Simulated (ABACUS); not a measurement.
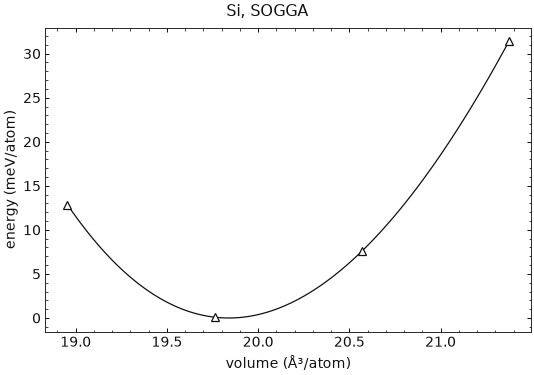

The plot gives the computed energy against volume for Si, space group Fd-3m (No. 227).

Cell as given: a = 3.849 Å, b = 3.849 Å, c = 3.849 Å, α = 60.00°, β = 60.00°, γ = 60.00°; 2 atoms.

Computed with ABACUS 3.10.1: DFT in plane waves or numerical atomic orbitals with pseudopotentials, no spin polarisation; energies at scaled volumes of the given cell, shape and fractions fixed, counted from the fit's minimum, third-order Birch-Murnaghan fit. Level: SOGGA.

| setting | value |
| --- | --- |
| k mesh | 6×6×6 |
| occupations | Fermi–Dirac |
| smearing width | 0.05 eV |
| potentials | PseudoDojo NC SR 0.4.1 PBEsol standard |
| wave cutoff | 489.8 eV |
| density cutoff | 1959 eV |
| program settings | basis pw |

Question: What equilibrium volume and bulk modulus follow from the curve?

Answer: A third-order Birch–Murnaghan fit gives V0 = 19.84 Å³/atom, B0 = 96.5 GPa and B′ = 4.3.

Timing: 5 timed runs behind this (SOGGA equation of state; inputs of 2 atoms) needed 1.2 to 5.4 s of wall time each (median 1.2 s), on 4 MPI ranks of Intel Xeon Platinum 8259CL (Skylake/Cascade Lake). Launch command: `OMP_NUM_THREADS=1 mpirun -np 4 abacus > log`. The hosts were shared, so the times are rough.
